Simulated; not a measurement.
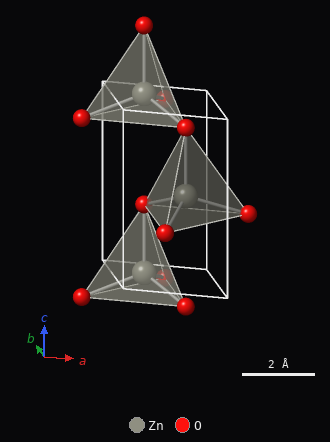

Figure 1. The structure as given in the input (polyhedral view of the cell of the calculation, seen slightly off an axis; polyhedra are completed across the faces of the cell). An atom can appear more than once, as a periodic image.

ZnO: single-point calculation

The run: single-point calculation of ZnO (4 atoms in the cell). Method and program: DFT PBE, scalar-relativistic, plane waves, PAW, no spin polarisation.

The structure derives from an entry of the Crystallography Open Database. It belongs to a series of runs on one base structure; here: strain -0.050 along x and y, +0.000 along z, atoms carried along. Figures and captions count atoms from 1; the log counts them from 0 in places.

**Input file**
```yaml
crystal:
  lattice:
    - [3.0869287877, 0.0, 0.0]
    - [-1.5434643938, 2.6733587498, 0.0]
    - [0.0, 0.0, 5.2038]
  atoms:
    - { symbol: Zn, position: [0.3333333333, 0.6666666667, 0.0] }
    - { symbol: Zn, position: [0.6666666667, 0.3333333333, 0.5] }
    - { symbol: O, position: [0.3333333333, 0.6666666667, 0.3821] }
    - { symbol: O, position: [0.6666666667, 0.3333333333, 0.8821] }
basis:
  ecutwfc: 420
kpoints:
  mp_grid: { grid: [12, 12, 6] }
hamiltonian:
  xc: pbe
scf:
  occupations: { method: gaussian, width: 0.05 }
output:
  forces: true
  stress: true
  eigenvalues: true
  write_density: true
  write_potential: true
  elf: true
  volumetric_format: npy
```

Hardware: 1 thread of Arm Neoverse V1, 24 GiB of memory available, shared host.

Launch command:
```bash
dft run input.yaml --threads 1 --pin off --max-ram 2560MiB --backend cpu --events-out ev --progress --plain --runs-dir out
```

**Log**
```
Engine: dft, aarch64-unknown-linux-gnu
Pseudopotentials: kind: paw
Pseudopotential: Zn, paw, valence charge 12, recommended cutoff 420 eV (normal), Zn.paw
Pseudopotential: O, paw, valence charge 6, recommended cutoff 420 eV (normal), O.paw
Functional definition: PBE
  parameter kappa = 0.804
  parameter beta = 0.06672455060314922
  exchange = pbe_x(kappa = kappa, mu = beta*pi^2/3)
  correlation = pbe_c(beta = beta)
Crystal: 4 atoms, lattice volume = 42.944 Å³
Basis set: ecut = 420 eV, 845 PW (Γ), exchange–correlation on 48×48×72 points (8 copies of the dense FFT grid, shifted against one another)
Bands: 22, of which v1, the nominal top of the filled ones, is band 18 counted from 1 (17 counted from 0)
Symmetry: 12 space group operations
Space group: P63mc (ITA 186), of the structure as read, at distance tolerance 3.5e-5 Å
k-points: 76 of 864 (time reversal used)
Non-local potential: Zn, projectors of the file, l = 0: 2, l = 1: 2, l = 2: 3, l = 3: 1
Non-local potential: O, projectors of the file, l = 0: 2, l = 1: 2, l = 2: 1
PAW form: soft (Blöchl's): semilocal exchange-correlation on the pseudo side does not see the compensation charge
PAW one-centre angular grid: Zn, 590 points (default); XC on 64 Gauss nodes
PAW one-centre angular grid: O, 110 points (default); XC on 64 Gauss nodes
Initial density: superposition of atomic densities (neutral atoms: chi_scale 0, normalization atom), corrected by the library's trained network
Initial wavefunctions: pseudopotential atomic-orbital guess
Functional: x = pbe(κ = 0.804, μ = 0.2195149727645171), c = pbe(β = 0.06672455060314922)
SCF iter   1: F=—  HF=-7773.192147 eV  |F-HF|=—  |Δ(HF+E_count)|=         —  Δρ=1.19e-3  dr2=2.49e-4  ethr=1.77e-3  ⟨swp⟩=6.1  Hψ=7696  notcnv=0
preconditioner: auto → Resta (q_TF=auto, 2.649 Å⁻¹)  ε∞=7.4  [insulator: Δε(μ)=0.853 eV  Ē_g=13.483 eV  σ=0.050 eV  W_gap=1.00  n_scr=22 (ndim 8)  ℏωp=34.0 eV  f_vac=0.020  D(μ)=0.00/eV (n_scr^D=0)  ε∞_Penn≈7.4]
SCF iter   2: F=—  HF=-7773.193518 eV  |F-HF|=—  |Δ(HF+E_count)|=   1.37e-3  Δρ=4.82e-4  dr2=3.24e-5  ethr=6.91e-7  ⟨swp⟩=2.4  Hψ=3927  notcnv=0
SCF iter   3: F=—  HF=-7773.193634 eV  |F-HF|=—  |Δ(HF+E_count)|=   1.17e-4  Δρ=3.16e-4  dr2=2.02e-5  ethr=9.00e-8  ⟨swp⟩=2.0  Hψ=2888  notcnv=0
SCF iter   4: F=—  HF=-7773.193696 eV  |F-HF|=—  |Δ(HF+E_count)|=   6.20e-5  Δρ=1.71e-4  dr2=7.98e-6  ethr=5.60e-8  ⟨swp⟩=2.0  Hψ=3038  notcnv=0
SCF iter   5: F=—  HF=-7773.193697 eV  |F-HF|=—  |Δ(HF+E_count)|=   6.86e-7  Δρ=4.74e-5  dr2=7.86e-7  ethr=2.22e-8  ⟨swp⟩=2.0  Hψ=2889  notcnv=0
SCF iter   6: F=-7773.193698 eV  HF=-7773.193697 eV  |F-HF|=1.06e-7  |Δ(HF+E_count)|=   4.19e-7  Δρ=1.65e-5  dr2=7.00e-8  ethr=2.78e-10  ⟨swp⟩=6.1  Hψ=11460  notcnv=0
SCF 1 converged in 6 iterations: F = -7773.193698 eV  dr2 = 7.00e-8
  greatest PAW one-centre occupation: 0.987 electrons in one spin orbital (limit 2), on the Zn atom at site 1 (counted from 0), in its partial waves of l = 2
```

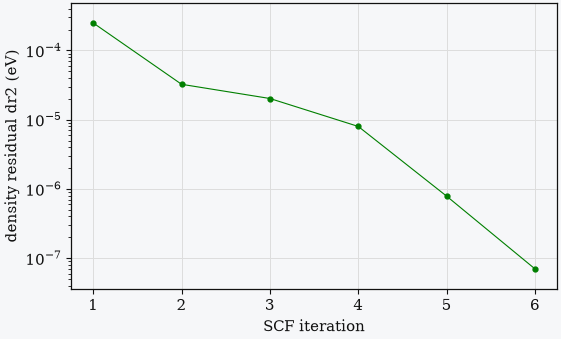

Figure 2. Convergence of the self-consistent field: density residual dr2 against the SCF iteration. The residual falls at every step.

```
SCF converged after 6 iterations
Free energy (F): -7773.193698 eV
Harris-Foulkes:  -7773.193697 eV  (|F-HF|=1.06e-7)
Internal energy: -7773.193698 eV  (E = F + TS)
E sigma→0 (E₀):  -7773.193698 eV
Fermi energy:    9.370225 eV
--- Per-component energies (eV) ---
  E_band       = 110.678972
  E_kinetic    = 618.294591
  E_local      = -3848.106439  (includes V_loc(G=0)·N_el)
  E_nonlocal   = 1336.027083
  E_hartree    = 1587.529689
  E_xc         = -422.450429
  E_vxc        = -293.255735  (∫ρ·V_xc dr)
  E_paw        = -3979.805583  (= ΣΔE_a)
  E_vpaw       = -877.347202  (= ΣTr[D̂ρ^β])
  E_aug_tail   = 0.004204  (compensation charges beyond the density's cutoff)
  E_ewald      = -3064.686814
  E_smearing   = -0.000000  (= −TS)
  E_closure    = -0.000000  (closes the sum)
  Σ components = -7773.193698   (vs F -7773.193698, Δ=0.00e0)
--- Forces (eV/Å), atoms counted from 1 ---
  atom   1  Zn    -0.00000000     0.00000000     0.70969119
  atom   2  Zn     0.00000000     0.00000000     0.70969119
  atom   3  O      0.00000000    -0.00000000    -0.70970659
  atom   4  O     -0.00000000    -0.00000000    -0.70970659
  max |Σ_I F_I| component: 3.08e-5 eV/Å
--- Stress (GPa, compression-positive) ---
       30.397336       0.000000       0.000000
        0.000000      30.397336       0.000000
        0.000000       0.000000      14.419396
  P = ⅓ Tr σ = 25.0714 GPa (250.714 kbar)
--- Band table (eV; the first three rows and the last of 76) ---
  k-point 0: bands = ["-10.1161", "-9.3112", "2.3044", "2.5399", "2.5399", "2.6682", "2.7270", "2.7270", "4.1243", "4.1243", "4.3490", "4.3490", "4.7322", "8.1718", "8.1718", "8.6458", "8.9461", "8.9461", "9.7923", "14.6557", "16.9839", "22.5778"]
  k-point 1: bands = ["-10.0658", "-9.3690", "2.2702", "2.5478", "2.5478", "2.6075", "2.7092", "2.7092", "4.1436", "4.1436", "4.3387", "4.3387", "4.9844", "8.1088", "8.2233", "8.2233", "8.8947", "8.8947", "10.4119", "14.3217", "17.2731", "21.7778"]
  k-point 2: bands = ["-9.9258", "-9.5240", "2.2458", "2.4612", "2.5727", "2.5727", "2.6653", "2.6653", "4.1934", "4.1934", "4.3067", "4.3067", "5.6157", "7.2762", "8.3653", "8.3653", "8.7532", "8.7532", "11.4457", "13.5331", "17.9828", "20.3323"]
  k-point 75: bands = ["-9.0317", "-9.0317", "2.5808", "2.5808", "2.6990", "2.6990", "3.5146", "3.5146", "4.0831", "4.0831", "4.7560", "4.7560", "4.8793", "4.8793", "5.8304", "5.8304", "7.2995", "7.2995", "17.0819", "17.0819", "17.0958", "17.0958"]
```

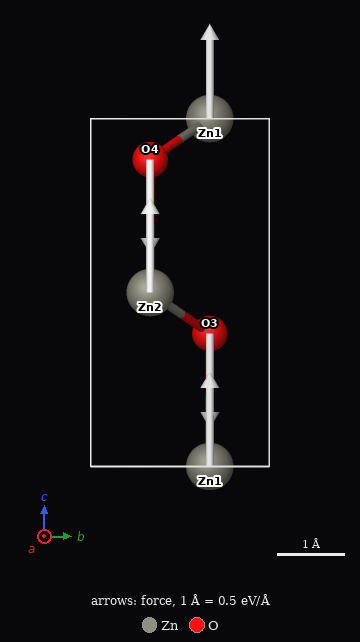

Figure 3. Forces on the atoms as white arrows (ball-and-stick view of the cell of the calculation, along the a axis; atoms are numbered from 1 in the order of the input). The largest act on O3, O4 (0.71 eV/Å); Zn1, Zn2 (0.71 eV/Å). The geometry is not a stationary point of this energy.

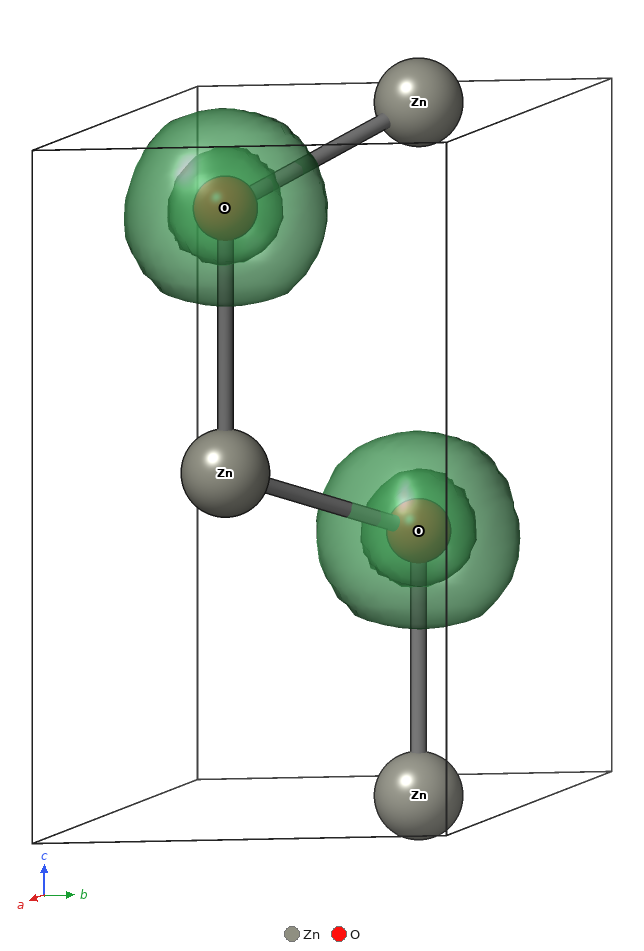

Figure 4. Isosurface of the ELF at 0.75 (green), seen slightly off an axis. Only the valence region is drawn (cores and ρ < 0.01 e/Å³ removed). Sticks mark near contacts. The outline is the cell set on symmetry axes. Profiles from the grid: Zn–O (1.88 Å): the ELF is about 0.25 at the midpoint. Zn–O (1.99 Å): the ELF is about 0.25 at the midpoint. The fields are those of the smooth PAW valence density.

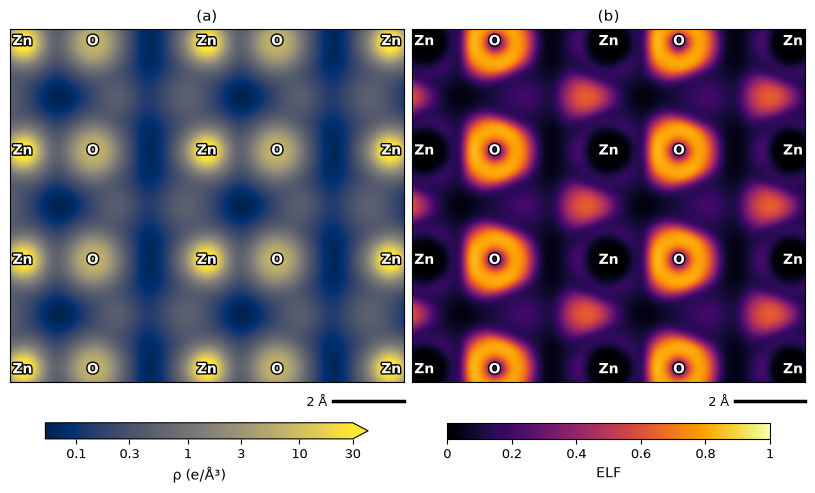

Figure 5. (a) valence charge density (pseudo); (b) electron localisation function on the (11̄0) plane of the conventional cell. Atoms in the plane: Zn and O. Zn–O (1.99 Å): ρ at the midpoint is about 0.59 e/Å³; the ELF is about 0.25 at the midpoint. Away from the nuclei the density in this plane falls to 0.05 e/Å³ at its lowest.

**Results in brief**

```csv
quantity,value
outcome,converged
space group (tolerance 0.01 Å),P6₃mc (186)
electrons treated,36
free energy,−7773.1937 eV
Fermi energy,9.370 eV
gap on the k-point mesh,0.85 eV
pressure,25.07 GPa
largest force (length of the vector),0.710 eV/Å
wall time,9.4 s
peak memory,0.36 GiB
```
